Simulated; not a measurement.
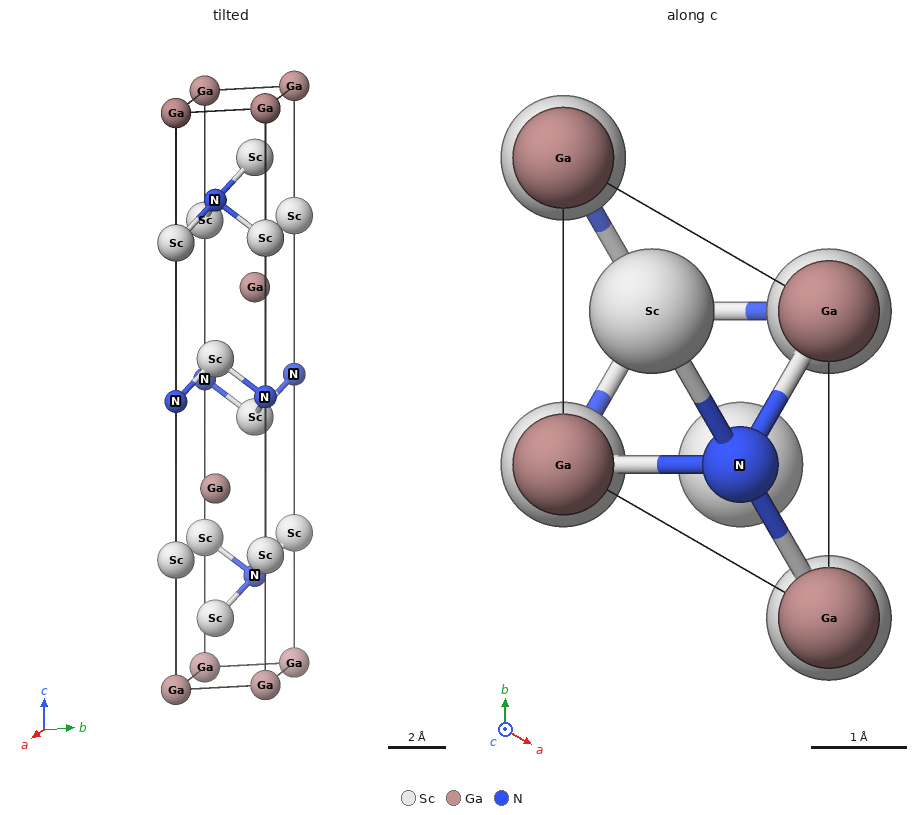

View slightly off an axis and along the c axis, drawn as a ball-and-stick model. One conventional unit cell is outlined, and atoms on its boundary appear in each equivalent place. Cell: a = 3.23 Å, b = 3.23 Å, c = 21.11 Å, α = 90.00°, β = 90.00°, γ = 120.00°.

The initial geometry was a structure type filled with these elements by a generator (whether the compound takes this form wasn't checked). Earlier steps of the study, as a rule a relaxation of our own, may have changed the cell and positions, so they can lie some per cent off the listed ones. It was run through an electronic-structure code as a DFT input.

**Explain the picture.**

Formula: Sc$_{2}$GaN. Space group: R-3m (No. 166). Lattice: rhombohedral (trigonal R). With Z = 3, the cell contains 6 Sc, 3 Ga, 3 N. Sc is linked to three N in a trigonal pyramidal arrangement at about 2.2 Å. N is surrounded by six Sc in an octahedral arrangement at about 2.2 Å. The bonds build Sc2N layers parallel to (001); Ga atoms get no bond from the drawing's distance rule.

Setup: unnamed code, DFT LDA, scalar-relativistic, plane waves, PAW; an energy cutoff of 420 eV, k-points about 0.13 Å⁻¹ apart, Gaussian smearing of 0.1 eV, no spin polarisation.

**Metal or not?**

A metal: bands cross the Fermi level.

**List the Bader charges.**

Sc +1.46 e; Ga -1.06 e; N -1.87 e.

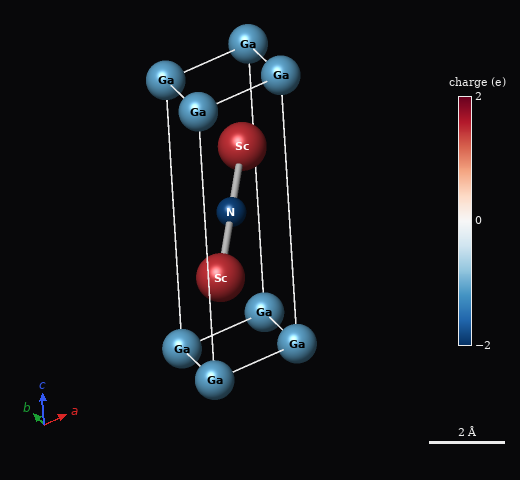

The atoms coloured by those charges. The run's cell of 4 atoms is drawn in a reduced setting, so axes and origin can differ from the first picture.

**Has the structure come to rest?**

No. The largest force is 0.34 eV/Å, on Sc. The pressure is -7.8 GPa, so the cell would contract.

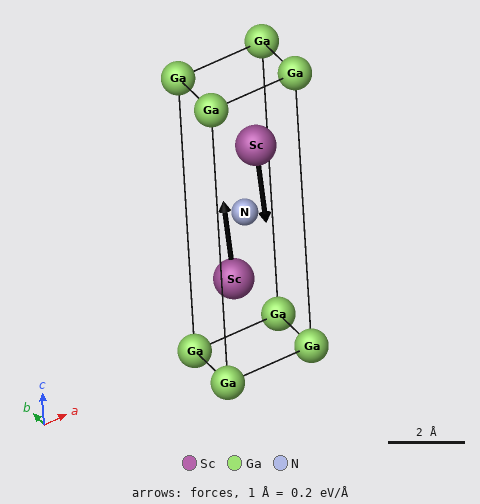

The forces as arrows. The run's cell of 4 atoms is drawn in a reduced setting, so axes and origin can differ from the first picture.

Timing: the LDA single point behind this (4 atoms in its input) needed 4.9 min of wall time on one thread of Intel Xeon at 2.5 GHz (Skylake/Cascade Lake), with a peak memory of 1.4 GiB. Command: `dft run input.yaml --threads 1 --pin off --max-ram 2560MiB --backend cpu --events-out ev --progress --plain --runs-dir out`. The host was shared, and the program was a development build.
